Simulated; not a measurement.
# Neighbours in Cs₂AgBiBr₆, shell by shell

Cs₂AgBiBr₆ in the cubic space group Fm3̄m, with a = 11.238 Å. This is the relaxed structure, by r²SCAN with rVV10 dispersion.

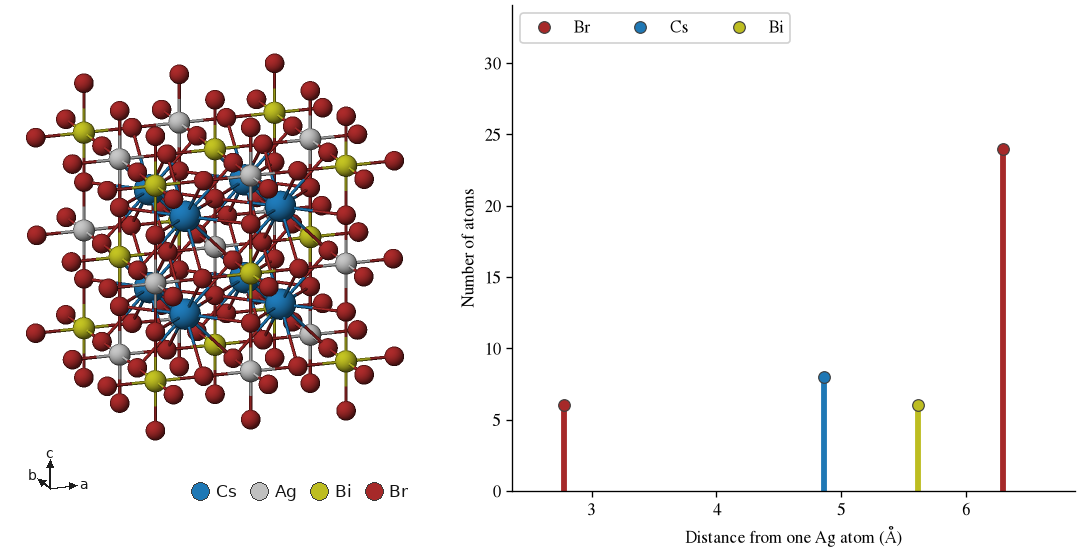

Counting outward from one Ag, the atoms come in shells: 6 Br at 2.78 Å, 8 Cs at 4.87 Å, 6 Bi at 5.62 Å and 24 Br at 6.30 Å. A pair distribution function has its peaks at these distances, each broadened by the atoms' motion.

| distance (Å) | element | atoms |
| --- | --- | --- |
| 2.778 | Br | 6 |
| 4.866 | Cs | 8 |
| 5.619 | Bi | 6 |
| 6.296 | Br | 24 |

Cost of the run (cell relaxation, r2SCAN+rVV10, Cs2AgBiBr6, 10 atoms, k-mesh 4×4×4, cutoff 500 eV): 46 s of wall time on 4 threads of Arm Neoverse V2, shared host.
